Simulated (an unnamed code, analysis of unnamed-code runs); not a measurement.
# H_O in LiLaO2 (P2_1/c), charge 0, part 2 of 2

Wanted: the geometry of H_O at charge 0 in LiLaO2 (P2_1/c), and the states that it brings. We take a cell of 64 host atoms with 1 O taken out and 1 H put in.

unnamed code; plane-wave PAW DFT, PBEsol; relaxation and single points of a defect supercell.

So far: Set-up; Relaxing the atoms, PBEsol.

## 2. Relaxing the atoms, PBEsol (continued)

Level of this step: plane-wave PAW DFT, PBEsol; relaxation of all atoms of a defect supercell (unnamed code).

The steps of the relaxation:

```csv
step,energy less that of the first step (eV),largest force component (eV/Å)
1,0.0000,1.4775
2,-0.8921,1.6291
3,-1.5078,0.7635
4,-1.7751,0.2226
5,-1.7827,0.2941
6,-1.8194,0.1983
7,-1.8274,0.1032
8,-1.8340,0.0324
9,-1.8347,0.0151
10,-1.8348,0.0064
```

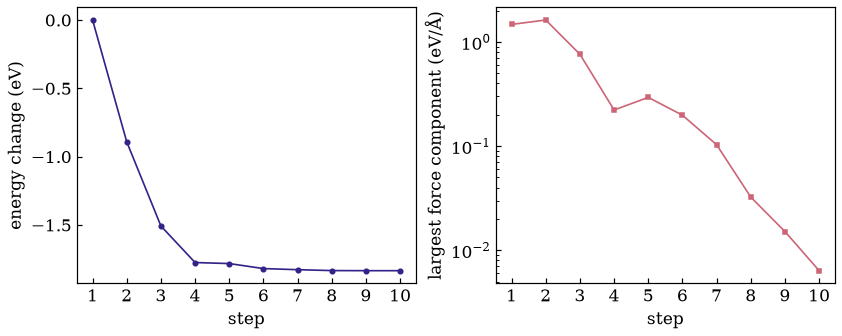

Energy and largest force along the relaxation.

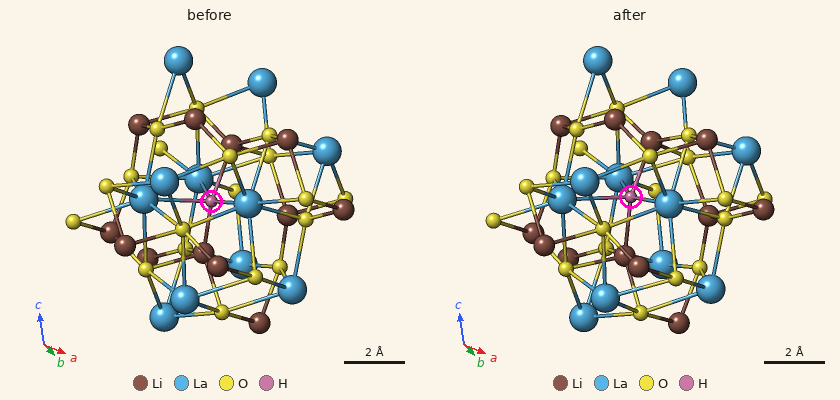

Before and after: the atoms that start within 5 Å of the centre. H57, which moves most, is ringed if it is among them.

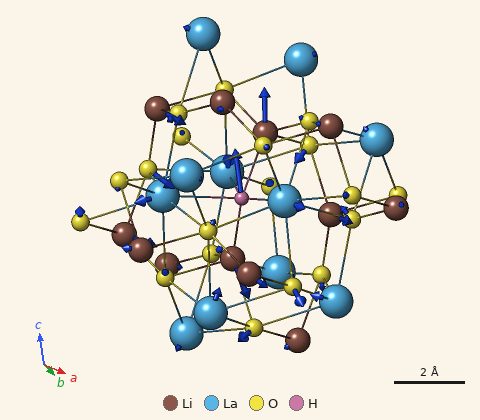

Displacements in the relaxation from the typed sites near the centre, exaggerated, the mean shift taken out; the longest in the cell stands for 0.15 Å.

The atoms that moved most (Å, from the sites as typed, ahead of the random displacement, the mean shift of all atoms taken out):

```csv
atom,dx,dy,dz,length
H57,0.117,0.064,-0.065,0.148
Li7,0.092,0.060,-0.042,0.117
Li1,-0.050,-0.062,0.084,0.115
O39,-0.093,0.033,0.022,0.101
Li15,0.007,-0.001,0.088,0.089
La17,0.081,-0.029,0.014,0.087
O49,-0.039,0.009,0.077,0.086
Li9,-0.006,-0.005,0.079,0.079
```

The largest force component ends at 0.0064 eV/Å, within the tolerance of 0.01 eV/Å. The energy fell by 1.83 eV, counted from the randomly displaced start.

Neighbours of H57 at the end:

```csv
atom,distance (Å)
Li7,1.970
Li1,2.128
La23,2.490
La25,2.508
La17,2.517
O40,2.888
Li12,2.958
O49,2.989
```

## 3. Single point on the relaxed structure

This run also reports how far each state near the gap is spread, and the spin density at the nuclei.

q0_M1.point/input.yaml reads:

```yaml
crystal:
  checkpoint: "../q0_M1.relax_smeared.run"
  host: checkpoint
basis:
  ecutwfc: 420
  xc_grid: 2
hamiltonian:
  xc: pbesol
kpoints:
  mp_grid: { grid: [1, 1, 1] }
magnetization:
  spin_polarized: true
  initial_magnetization: 1
  spin_locking: { lock_magnetization: hard }
scf:
  occupations: { method: fermi_dirac, width: 0.01 }
  max_iter: 80
output:
  forces: true
  eigenvalues: true
  charged_corrections:
    epsilon: [4.5, 4.58, 4.51]
    static_epsilon: [[20.94, 0.0, 1.74], [0.0, 19.87, 0.0], [1.74, 0.0, 23.55]]
    defect_position: [0.416717, 0.315001, 0.528692]
  eigenstates: { localisation: true }
  populations: true
  efg: {}
  band_densities: [{ bands: [v1, v1] }, { bands: [c1, c1] }]
  write_density: true
  write_potential: true
  volumetric_format: npy
checkpoint:
  read: "../q0_M1.relax_smeared.run"
  write: "../q0_M1.point.run"
  compress: false
  write_wavefunctions: false
  write_every: 100000
```

Started as:

```console
dft run input.yaml --threads 4 --pin off --max-ram 7536MiB --backend cpu --events-out ev --progress --plain --runs-dir out
```

Numbers of over 12 decimals in the logs are rounded to 6 here.

Log:

```text
[...]
crystal.checkpoint: the structure is that of <dir>, a `relax` run, at its step 10: its result, under pbesol at a charge of 0 e; 64 atoms read, 0 with a starting moment; crystal.structure_sha256 for this input is
La: projections on atomic orbitals take those of the free atom [Kr 4d10] 4f0 5s2 5p6 5d1 6s2, of charge +0.00 (hamiltonian.pseudopotentials.projection_atoms); the dataset's partial waves leave at most 1.9e-5 of an orbital's norm unspanned inside its sphere
La: output.efg is read without spin–orbit coupling, which moves field gradients at and beside such atoms by some per cent and up to a factor of two; PAW files take it under magnetization.noncollinear and magnetization.spin_orbit
[...]
Crystal: 64 atoms, lattice volume = 819.245 Å³
Basis set: ecut = 420 eV, 16015 PW (Γ), exchange–correlation on 150×128×150 points (8 copies of the dense FFT grid, shifted against one another)
Bands: 270, of which v1, the nominal top of the filled ones, is band 206 counted from 1 (205 counted from 0)
Symmetry: 1 space group operations
[...]
k-points: 1
[...]
Starting moments: Σ|m| = 1 μB on 64 of 64 sites; this step starts from the density that it was given
[...]
SCF iter   1: F=—  HF=-119328.422934 eV  |F-HF|=—  |Δ(HF+E_count)|=         —  Δρ=6.98e-7 (↑6.68e-7 ↓6.98e-7)  dr2=1.60e-8  dr2_m=1.66e-10  M=1.000 μB ∫|m|=1.095 μB  β_m=0.30  ethr=1.23e-11  ⟨swp⟩=5.0  Hψ=1346  notcnv=0
[...]
SCF iter   2: F=-119328.422934 eV  HF=-119328.422934 eV  |F-HF|=3.58e-9  |Δ(HF+E_count)|=   2.78e-9  Δρ=5.30e-7 (↑5.05e-7 ↓5.30e-7)  dr2=9.99e-9  dr2_m=1.01e-10  M=1.000 μB ∫|m|=1.095 μB  ethr=3.89e-12  ⟨swp⟩=6.5  Hψ=2282  notcnv=0
SCF 1 converged in 2 iterations: F = -119328.422934 eV  dr2 = 9.99e-9
[...]
SCF converged after 2 iterations
Magnetization: 1.0000 μB (206.0000 up, 205.0000 down)
Absolute magnetization: 1.1026 μB (∫|ρ↑−ρ↓|, with the PAW one-centre terms)
[...]
Per-site moments (μB) at R_I (Å): [(0.018858, 0.813614), (0.000139304, 0.788225), (0.000773095, 0.785592), [... 61 left out ...]
Free energy (F): -119328.422934 eV
[...]
Internal energy: -119328.422934 eV  (E = F + TS)
E sigma→0 (E₀):  -119328.422934 eV
Fermi energy:    11.963914 (↑ 12.116308, ↓ 10.380013) eV
[...]
--- Forces (eV/Å), atoms counted from 1 ---
  atom   1  Li    -0.00041377    -0.00092244     0.00635762
  atom   2  Li    -0.00107788    -0.00001165    -0.00180139
  [... 4 atoms left out ...]
  atom   7  Li    -0.00017602     0.00101103    -0.00064964
  [... 4 atoms left out ...]
  atom  12  Li    -0.00130560    -0.00141670    -0.00064007
  [... 4 atoms left out ...]
  atom  17  La    -0.00321907     0.00232281    -0.00108754
  [... 5 atoms left out ...]
  atom  23  La     0.00032538     0.00270541     0.00025995
  [... 1 atom left out ...]
  atom  25  La    -0.00206555    -0.00438573    -0.00132725
  [... 14 atoms left out ...]
  atom  40  O     -0.00232686    -0.00104545    -0.00319246
  [... 1 atom left out ...]
  atom  42  O     -0.00081844    -0.00306699     0.00260843
  [... 6 atoms left out ...]
  atom  49  O      0.00126282     0.00270918     0.00524884
  [... 7 atoms left out ...]
  atom  57  H      0.00185038     0.00110412    -0.00037532
  [... 7 atoms left out ...]
  max |Σ_I F_I| component: 2.11e-5 eV/Å
--- PAW observables at the nuclei: V_zz in 10²¹ V/m², potentials from the cell's mean, atoms counted from 1 ---
  atom   1  Li V_zz =    -0.147853   η = 0.6373   by run symmetry: allowed
            electrostatic potential = -173.879961 V   contact ρ = 93.079184 e/Å³   contact ρ_s (e/Å³): all electrons +0.130768, valence +0.129178
  [... 10 lines on atoms farther from the defect left out ...]
  atom   7  Li V_zz =    -0.215107   η = 0.2800   by run symmetry: allowed
[...]
atom  12  Li V_zz =    -0.097918   η = 0.6181   by run symmetry: allowed
[...]
atom  17  La V_zz =   +12.498437   η = 0.5114   by run symmetry: allowed
[...]
atom  23  La V_zz =   +14.159544   η = 0.6453   by run symmetry: allowed
[...]
atom  25  La V_zz =   -10.901959   η = 0.5245   by run symmetry: allowed
[...]
atom  40  O  V_zz =    +1.423683   η = 0.7731   by run symmetry: allowed
[...]
atom  42  O  V_zz =    +1.241512   η = 0.6031   by run symmetry: allowed
[...]
atom  49  O  V_zz =    +1.654042   η = 0.2043   by run symmetry: allowed
[...]
atom  57  H  V_zz =    -0.194725   η = 0.7168   by run symmetry: allowed
[...]
--- Band table (eV) ---
[...]
--- Löwdin populations: 64 sites ---
  site symbol       q [e]    m [muB]
     0     Li      2.3077     0.0531
     1     Li      2.2586     0.0003
  [... 4 atoms left out ...]
     6     Li      2.2766     0.0049
  [... 4 atoms left out ...]
    11     Li      2.2666     0.0088
  [... 4 atoms left out ...]
    16     La     10.3095     0.0601
  [... 5 atoms left out ...]
    22     La     10.3653     0.2638
  [... 1 atom left out ...]
    24     La     10.3124     0.0844
  [... 14 atoms left out ...]
    39      O      6.6711    -0.0021
  [... 1 atom left out ...]
    41      O      6.6422     0.0019
  [... 6 atoms left out ...]
    48      O      6.7322     0.0027
  [... 7 atoms left out ...]
    56      H      1.2547    -0.0061
  [... 7 atoms left out ...]
  spilling = 0.004585 (of n_electrons = 411.000000)
--- Band densities, each state counted as filled ---
  window                                       electrons  max residual (eV)  cut levels
  bands: [v1, v1]                    1.000000 + 1.000000             2.4e-5           0
  bands: [c1, c1]                    1.000000 + 1.000000             1.1e-5           0
```

Elapsed: 30 s, on 4 threads of Intel Xeon Platinum 8375C at 2.90GHz (Ice Lake), shared host; peak memory 1.6 GiB.

States next to the filling edge at the first k-point, on the run's own zero (eigenstates.tsv). The participation number counts the atoms that a state is spread over, of 64; bands count from 0.

```csv
spin,band,energy (eV),occupation,participation,largest share on,share
down,199,8.226,1.00,24.9,O50,0.08
down,200,8.239,1.00,26.5,O48,0.07
down,201,8.257,1.00,31.7,O64,0.07
down,202,8.269,1.00,26.0,O62,0.08
down,203,8.302,1.00,26.7,O46,0.08
down,204,8.590,1.00,35.8,O43,0.04
down,205,12.170,0.00,32.0,La23,0.08
down,206,12.514,0.00,45.0,La28,0.04
down,207,12.678,0.00,46.2,La30,0.04
down,208,12.736,0.00,39.9,La30,0.06
down,209,12.757,0.00,38.7,La26,0.05
up,200,8.234,1.00,27.8,O37,0.07
up,201,8.252,1.00,31.1,O64,0.08
up,202,8.262,1.00,26.9,O62,0.08
up,203,8.290,1.00,26.6,O46,0.09
up,204,8.586,1.00,35.7,O43,0.04
up,205,11.758,1.00,17.4,La23,0.13
up,206,12.475,0.00,44.8,La28,0.04
up,207,12.607,0.00,44.1,La22,0.05
up,208,12.672,0.00,41.3,La25,0.05
up,209,12.698,0.00,37.9,La23,0.07
up,210,12.730,0.00,30.3,La17,0.09
```

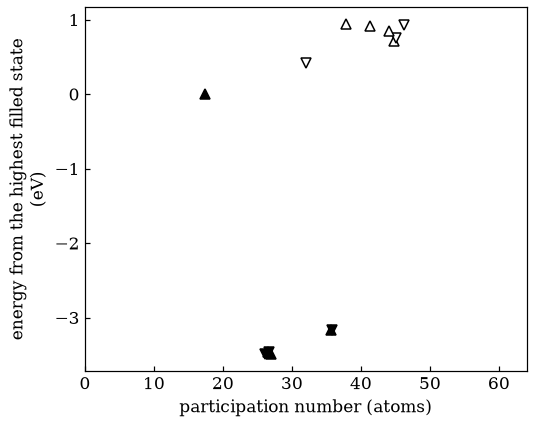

States next to the filling edge at the first k-point: energy against spread. Filled marks are occupied, open marks empty; triangles up and down are the spins.

Under PBEsol at the zone centre alone, the highest filled state is spin up, spread over 17 of 64 atoms, and the lowest empty one, 0.41 eV above it, is spin down, spread over 32 of 64 atoms.

Löwdin populations of the atoms near the centre, and their excess over far atoms of the same element, which can also hold differences between inequivalent host sites (the log counts sites from 0):

```csv
atom,distance from the centre (Å),electrons,excess
H57,0.15,1.255,-
Li1,2.01,2.308,0.050
Li7,2.10,2.277,0.019
La23,2.44,10.365,0.121
La25,2.52,10.312,0.068
La17,2.59,10.309,0.065
Li12,2.92,2.267,0.009
O40,2.96,6.671,-0.027
```

The largest moments in the atoms' spheres: La23 0.06, La18 0.03, La28 0.03, La25 0.02, Li1 0.02, La17 0.01 μB.

Contact couplings A = (2/3) μ0 ge μB gN μN ρs / (2S h), for each element's most abundant magnetic isotope:

```csv
atom,isotope,distance from the centre (Å),contact spin density (e/Å³),A (MHz)
La28,139La,3.97,0.381,36.0
Li1,7Li,2.01,0.131,33.7
H57,1H,0.15,-0.0278,-18.4
La23,139La,2.44,-0.180,-17.0
La18,139La,3.81,0.140,13.2
La17,139La,2.59,-0.118,-11.1
La25,139La,2.52,-0.100,-9.4
Li7,7Li,2.10,0.0273,7.0
La21,139La,4.61,-0.0612,-5.8
La30,139La,4.72,0.0581,5.5
```

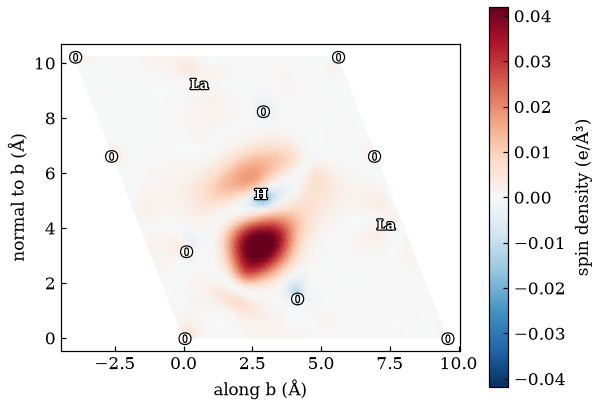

Spin density in the bc plane at fractional x = 0.417, through the centre, with atoms of La and O and H within 0.45 Å of it.

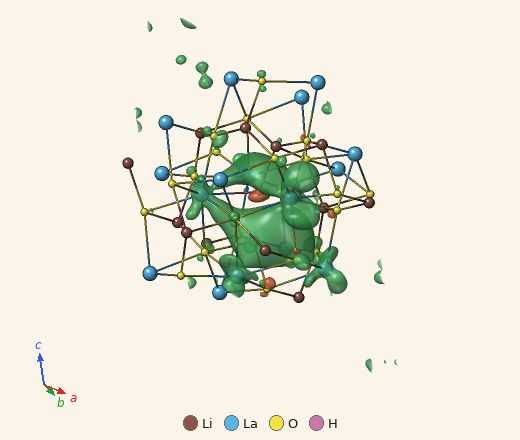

Surfaces of spin density = ±0.0076 e/Å³, which hold about 50 % of the integral of its size. The two colours are the two signs. Atoms within 5.5 Å of the centre are drawn.

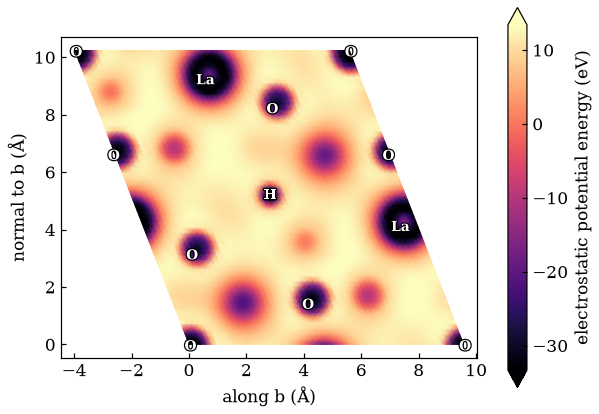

Electrostatic potential energy in the bc plane at fractional x = 0.417, through the centre, with atoms of La and O and H within 0.45 Å of it. With pseudopotentials it is smooth inside the atoms' cores, unlike the true potential.

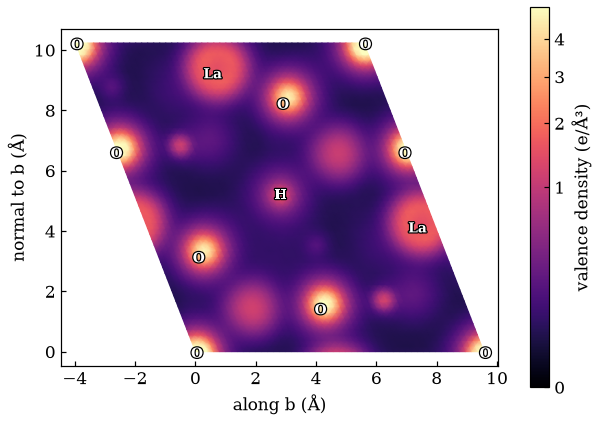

Valence density in the bc plane at fractional x = 0.417, through the centre, with atoms of La and O and H within 0.45 Å of it. It is the smooth field of the valence electrons, not physical close to the nuclei. The colour scale is stretched toward low values.

From the caveats of place-levels on the PBEsol run of this state at the zone centre alone, each cut to its opening words:

- charge 0 (1 μB): its only k-point is the zone centre, where a defect's energies can be off by tenths of an eV or more
- charge 0 (1 μB): its displacements don't fall off away from the defect: farther atoms stand 0.043 Å off the host's places
- charge 0 (1 μB): flagged: stability check not made

## 4. Outcome

```yaml
charge: 0
total_moment: 1.00 μB, locked in the input
energy_gained_in_the_first_finished_relaxation_of_this_state_as_set_up: 1.83 eV, from the randomly displaced start
largest_displacement_from_the_ideal_sites: 0.15 Å
neighbours_of_h57: Li 1.97, Li 2.13, La 2.49, La 2.51, La 2.52, O 2.89 Å
move_of_h57_off_its_site: 0.15 Å
highest_filled_state_at_the_first_k_point: spin up, spread over 17 of 64 atoms
lowest_empty_state_at_the_first_k_point: 0.41 eV above it, spin down, spread over 32 of 64 atoms
largest_contact_hyperfine_coupling: 36 MHz (139La, La28)
```

**Reading.** At charge 0 the cell relaxes by 1.83 eV from its start (a figure that depends in part on that start) in its first finished relaxation; after the last one (PBEsol) atoms stand up to 0.15 Å from the ideal sites; at the first k-point the highest filled state is spread over 17 of 64 atoms and the lowest empty one lies 0.41 eV above it. place-levels (PBEsol) holds charge 0 at 1 μB, and puts (+1/0) at 3.26 eV above the valence top, with a gap of 3.73 eV. The energy fell by 1.835 eV from the randomly displaced start; against the sites as typed, H57 ends farthest off, by 0.15 Å, once the mean shift is taken out. Keep in mind: sampling at the zone centre alone can move energies of charged and open-shell states by tenths of an eV or more in cells of this size; PBEsol makes the gap too small and tends to spread out bound carriers; spin–orbit coupling, which can matter with heavy atoms, is left out.

[Logs are printed without paths, hosts, clocks, repeated set-up lines and the standing remarks that a program may print on its own settings, such as how far it seeks lower states.]

[Hosts, paths, dates, database ids (printed as entryN), source tags and the programs' standing remarks are cut or masked in the printed files.]

[A defect's name tells the site on which it was built; relaxed atoms can leave that site.]

[For some hosts the program warned that the k-mesh of the response run may be too coarse for force constants and the static dielectric constant; such warnings are not shown here.]
